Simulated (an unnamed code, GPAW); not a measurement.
**Second-order optical response of Te2Mo (model structure)**

Wanted: χ(2) of Te2Mo (model structure) below and across the gap. The structure is a model built here, which may or may not match a known phase. The cell is first relaxed with the unnamed code.

Calculated with GPAW 26.7.0; DFT, PBE, plane-wave PAW (GPAW data sets), scalar-relativistic, independent-particle second-harmonic generation.

## 1. Set-up

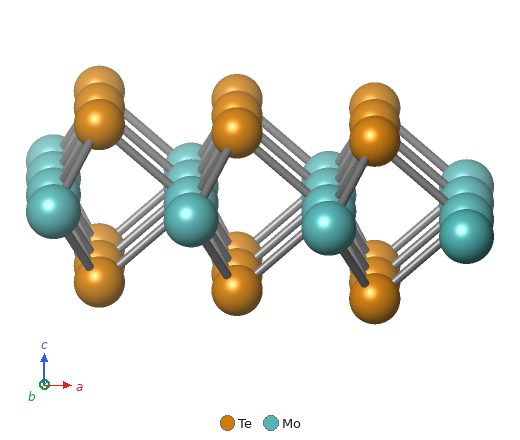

The cell as given, nearly edge on (tellurium orange, molybdenum teal). 3×3×1 cells are drawn. Bonds to atoms that aren't drawn are left out. Some periodic images of atoms are drawn too.

The cell holds 3 atoms: 2 Te and 1 Mo. Its edges and angles: a = 3.594 Å, b = 3.594 Å, c = 30.959 Å, α = 90.0°, β = 90.0°, γ = 120.0°. All Se replaced by Te in a single layer of MoSe2. Vacuum lies along c. The height across the vacuum is the one that the program set for its solve, not the one typed.

Structure file:

```cif
data_structure
_symmetry_space_group_name_H-M 'P 1'
_symmetry_Int_Tables_number 1
_cell_length_a 3.5942
_cell_length_b 3.5942
_cell_length_c 30.9593
_cell_angle_alpha 90.000
_cell_angle_beta 90.000
_cell_angle_gamma 120.000
_cell_volume 346.35
loop_
_atom_site_label
_atom_site_type_symbol
_atom_site_fract_x
_atom_site_fract_y
_atom_site_fract_z
_atom_site_occupancy
Te1 Te 0.33333 0.66667 0.36966 1
Te2 Te 0.33333 0.66667 0.25404 1
Mo3 Mo 0.00000 0.00000 0.31185 1
```

## 2. Relaxation

The structure was built or cut out here, so it is relaxed before any spectrum is computed.

This step: DFT, PBE, plane-wave PAW, default files, scalar-relativistic, relaxation (unnamed code).

input.yaml reads:

```yaml
crystal:
  lattice:
    - [3.5941655863, -2.9e-09, 0.0]
    - [-1.7970827907, 3.1126387046, 0.0]
    - [0.0, 0.0, 19.30763106]
  atoms:
    - { symbol: Te, position: [0.3333333333, 0.6666666667, 0.59274755] }
    - { symbol: Te, position: [0.3333333333, 0.6666666667, 0.40734783] }
    - { symbol: Mo, position: [0.0, 0.0, 0.50004769] }
  periodic: [true, true, false]
kpoints:
  mp_grid: { grid: [7, 7, 1] }
scf:
  occupations: { method: fermi_dirac, width: 0.05 }
hamiltonian:
  xc: pbe
output:
  forces: true
  stress: true
relax:
  f_tol: 0.02
  max_steps: 50
  cell: {}
```

Started as:

```console
dft run input.yaml --threads 1 --pin off --max-ram 4096MiB --backend cpu --events-out ev --progress --plain --runs-dir out
```

Numbers of over 12 decimals in the logs are rounded to 6 here.

The program printed:

```text
[...]
F+E_penalty+E_count = -18916.72902811 eV   max|allowed force component| = 3.298e-4 eV/Å   (the final SCF, on the basis selected at the relaxed cell)
  cell:  # Å, volume = 338.8155 Å³
    - [3.554848, -2.8331725918912726e-9, 0.0]
    - [-1.777424, 3.078589, 0.0]
    - [0.0, 0.0, 30.959259]
  atoms:
    - { symbol: Te, position: [0.333333, 0.666667, 0.370251] }
    - { symbol: Te, position: [0.333333, 0.666667, 0.253455] }
    - { symbol: Mo, position: [4.111937129797071e-18, 3.289549702545187e-17, 0.311853] }
[key lines of the parts left out:]
SCF converged after 6 iterations
Free energy (F): -18916.729028 eV
Fermi energy:    -4.319037 eV
P = ½ c Tr σ = 0.0075 N/m
```

Wall time 30 s (1 thread of Arm Neoverse V1, shared host); peak memory 0.47 GiB.

With the open boundary the program solves in a cell lengthened to 31.0 Å along the normal; volumes below are of that cell.

Relaxation path:

```csv
step,energy less that of the first step (eV),largest force component (eV/Å),volume (Å³)
1,0.0000,0.0505,346.35
2,-0.0040,0.2303,336.80
3,-0.0087,0.0131,338.65
4,-0.0087,0.0003,338.82
5*,-0.0084,0.0003,338.82
```

Relaxation steps marked * repeat the geometry before them on a plane-wave basis chosen anew for their cell, so energy and pressure can jump there.

The run keeps the 12 symmetry operations that it works with, so distortions that break them were not tested.

```csv
cell as run,before,after,change
a (Å),3.594,3.555,-1.1 %
b (Å),3.594,3.555,-1.1 %
```

The atoms that moved most (Å, along periodic axes as changes of fractional coordinates times the final cell, across vacuum about the mean position):

```csv
atom,dx,dy,dz,length
Te2,0.000,0.000,-0.018,0.018
Te1,0.000,0.000,0.018,0.018
```

Final coordinates:

```xyz
3
Lattice="3.5548 0.0000 0.0000 -1.7774 3.0786 0.0000 0.0000 0.0000 30.9593" Properties=species:S:1:pos:R:3
Te    0.0000    2.0524   11.4627
Te    0.0000    2.0524    7.8468
Mo    0.0000    0.0000    9.6547
```

The relaxation ends with a largest force component of 3.3e-4 eV/Å.

## 3. Ground state

The self-consistent density comes first; it also tells whether there is a gap, which decides the occupations and the need for a Drude term.

This step: DFT, PBE, plane-wave PAW (GPAW data sets), scalar-relativistic, ground state (GPAW 26.7.0).

The cell differs from the one that the last finished run ended in (c 30.959 → 19.308 Å).

gs.py reads:

```python
from ase import Atoms
from ase.dft.bandgap import bandgap
from gpaw import GPAW, PW, FermiDirac

atoms = Atoms(['Te', 'Te', 'Mo'],
              cell=[[3.554848170529, -0.000000002814, 0.000000000000],
                    [-1.777424082827, 3.078588823682, 0.000000000000],
                    [0.000000000000, 0.000000000000, 19.307631060000]],
              scaled_positions=[[0.333333333333, 0.666666666667, 0.593638930200],
                                [0.333333333333, 0.666666666667, 0.406361069800],
                                [0.000000000000, 0.000000000000, 0.500000000000]],
              pbc=[True, True, False])
atoms.calc = GPAW(mode=PW(500), xc='PBE', kpts={'size': (7, 7, 1), 'gamma': True},
                  occupations=FermiDirac(0.05), maxiter=150, txt='gs.txt')
print('energy (eV)', atoms.get_potential_energy())
print('Fermi level (eV)', atoms.calc.get_fermi_level())
print('valence electrons', atoms.calc.get_number_of_electrons())
print('gap (eV)', bandgap(atoms.calc, output=None)[0])
print('direct gap (eV)', bandgap(atoms.calc, direct=True, output=None)[0])
atoms.calc.write('gs.gpw')
```

Started as:

```console
OMP_NUM_THREADS=1 python gs.py
```

The program printed:

```text
__  _  _
 | _ |_)|_||  |
 |__||  | ||/\| - 26.7.0

Versions:
  Python: 3.12.14
  ASE:    3.29.0
  Numpy:  2.5.5
  Scipy:  1.18.1
  Libxc:  7.0.0

Input parameters:
  mode=PW(ecut=500.0),
  kpts=MonkhorstPack(size=(7, 7, 1), gamma=True),
  maxiter=150,
  occupations=Occupations(name='fermi-dirac', width=0.05, fixmagmom=False),
  xc=XC(name='PBE')

Diagonalizing LCAO Hamiltonian
Converting LCAO to pw mode

         Te

[...]
|          6 |        -5.219 |     2.000 |
[...]
|         18 |         4.230 |     0.000 |
|         19 |         4.947 |     0.000 |

Gap: 1.378 eV
Transition (v -> c):
  (s=0, k=6, n=12, [0.43, 0.29, 0.00]) -> (s=0, k=6, n=13, [0.43, 0.29, 0.00])
No difference between direct/indirect transitions
vacuum-level: 4.564  # V

--- standard output ---
energy (eV) -18.516718
Fermi level (eV) 0.218170
valence electrons 26.0
gap (eV) 1.377749
direct gap (eV) 1.377749
[key lines of the parts left out:]
Converged in 11 steps
Free energy:     -18.516719
dipole moment: (-12.435167, -8.103750, -0.000545)  # |e|*Ang
```

Numbers from this step:

- energy: -18.52 eV
- Fermi energy: 0.2182 eV
- gap on the k-mesh: 1.378 eV
- direct gap on the mesh: 1.378 eV
- electrons: 26

There is a gap, 1.38 eV on this mesh (points off the mesh can give less).

## 4. Momentum matrix elements

Second-order sums need momentum matrix elements between all pairs of bands on a mesh that isn't folded by the point group.

This step: DFT, PBE, plane-wave PAW (GPAW data sets), scalar-relativistic, bands at fixed density, momentum matrix elements (GPAW 26.7.0).

nlo.py reads:

```python
from ase.dft.bandgap import bandgap
from gpaw import GPAW, FermiDirac
from gpaw.nlopt.matrixel import make_nlodata

calc = GPAW('gs.gpw').fixed_density(kpts={'size': (16, 16, 1), 'gamma': True}, nbands=35, convergence={'bands': 29},
                                    occupations=FermiDirac(0.001), symmetry={'point_group': False, 'time_reversal': True}, txt='nlo.txt')
print('gap (eV)', bandgap(calc, output=None)[0])
print('direct gap (eV)', bandgap(calc, direct=True, output=None)[0])
print('top band over the Fermi level (eV)', min(calc.get_eigenvalues(kpt=k)[28] for k in range(len(calc.get_ibz_k_points()))) - calc.get_fermi_level())
calc.write('nlo.gpw', mode='all')
make_nlodata('nlo.gpw', ni=1, nf=29).write('mml.npz')
```

Started as:

```console
OMP_NUM_THREADS=1 python nlo.py
```

The program printed:

```text
Diagonalizing LCAO Hamiltonian
Converting LCAO to pw mode
convergence criteria:
- Maximum integral of absolute [eigenst]ate change: 4e-08 eV^2 / valence electron
maximum number of iterations: 150

SCF iterations
|iter     |      energy | eigst |  dens |
|iter:   1||             | +2.74 |       |
|iter:   2||             | +1.38 |       |
|iter:   3||             | +0.50 |       |
[...]
|iter:  11||             | -6.53 |       |
|iter:  12||             | -7.23 |       |
|iter:  13||             | -7.77c|       |
SCF steps: 13
  __  _  _
 | _ |_)|_||  |
[...]
Versions:
  Python: 3.12.14
  ASE:    3.29.0
  Numpy:  2.5.5
  Scipy:  1.18.1
  Libxc:  7.0.0

Input parameters:
  mode=PW(ecut=500.0),
  convergence={'bands': 29},
  gpts=array([ 20,  20, 100]),
  kpts=MonkhorstPack(size=(16, 16, 1), gamma=True),
  maxiter=150,
  nbands=35,
  occupations=Occupations(name='fermi-dirac', width=0.001, fixmagmom=False),
  parallel={},
  symmetry=Symmetry(point_group=False),
  xc=XC(name='PBE')

--- standard output ---
gap (eV) 1.135119
direct gap (eV) 1.135119
top band over the Fermi level (eV) 9.656759
Calculating momentum matrix elements for spin channel 0.
```

Read-outs, printed or worked out from the files:

```
direct gap on the mesh : 1.135 eV
```

## 5. Second-harmonic generation

The second-order response, which needs sums over three bands.

This step: DFT, PBE, plane-wave PAW (GPAW data sets), scalar-relativistic, independent-particle second-harmonic generation (GPAW 26.7.0).

shg.py reads:

```python
import numpy as np
from gpaw.mpi import world
from gpaw.nlopt.basic import NLOData
from gpaw.nlopt.shg import get_shg

nlodata = NLOData.load('mml.npz', comm=world)
w = np.linspace(0.05, 6, 121)
for pol in ['xxy', 'xxz', 'zxx']:
    x = get_shg(nlodata, freqs=w, eta=0.05, pol=pol, eshift=0, gauge='lg', out_name=f'shg_{pol}.npy')
    np.savetxt(f'shg_{pol}.txt', np.c_[w, x[1].real * 1e12, x[1].imag * 1e12], fmt='%.5g', header='eV, Re and Im chi(2) in pm/V')
```

Started as:

```console
OMP_NUM_THREADS=1 python shg.py
```

The program printed:

```text

--- standard output ---
Calculating SHG spectrum (in 1 cores).
Calculation in the lg gauge for element xxy.

Calculating SHG spectrum (in 1 cores).
Calculation in the lg gauge for element xxz.

Calculating SHG spectrum (in 1 cores).
Calculation in the lg gauge for element zxx.
```

This step gave:

```
largest chi(2) component at low energy : 267.7 nm pm/V
largest chi(2) at a resonance          : 1170 nm pm/V
```

Sum at mesh points, not converged in k. Table of |χ(2)(−2ω;ω,ω)| by pump photon energy; values in nm pm/V:

```
pump photon energy (eV)   xxy      xxz     zxx
                    0.5   814  0.00109  1.1e-4
                    1.0   912   6.7e-5  3.9e-4
                    1.5   622   1.2e-4  1.7e-4
                    2.0   774   1.2e-4  1.5e-4
                    2.5   388   2.1e-5  6.6e-5
                    3.0   211   2.3e-5  6.4e-5
                    3.5   198   3.5e-5  2.0e-5
                    4.0   146   1.2e-5  7.5e-5
                    4.5   110   2.8e-5  3.2e-5
                    5.0  65.2   2.0e-5  5.6e-5
                    5.5  28.8   9.1e-6  3.4e-5
                    6.0  7.09   6.2e-5  4.1e-5
```

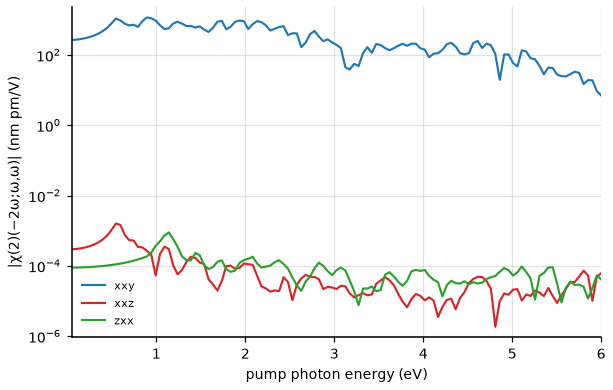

|χ(2)(−2ω;ω,ω)| against pump photon energy.

## 6. Outcome

| Property | Result |
| --- | --- |
| largest chi(2) component at low energy (second-harmonic generation, xxy) | 268 nm pm/V |

**Reading.** The largest component at low energy is 268 nm pm/V; the highest resonance of the components run reaches 1170 nm pm/V on the program's fine grid, a height that hangs on mesh and broadening. Heights and fine structure depend on the k-mesh and the broadening typed. These are independent-particle sums without local fields or excitons, and a gap that is too small makes χ(2) too large. The scripts print values over the cell's volume; the tables give them times the cell height, 1.93 nm. Spin-orbit coupling is left out although heavy atoms are present. Besides steps told in other documents, this task had 1 run with a known fault of program or setting; those not told in a step above aren't shown.

[Machine, clock and banner lines and Python warnings are left out of the logs.]

[Logs are printed without paths, hosts, clocks, repeated set-up lines and the standing remarks that a program may print on its own settings, such as how far it seeks lower states.]

[Hosts, paths, dates, database ids (printed as entryN), source tags and the programs' standing remarks are cut or masked in the printed files.]
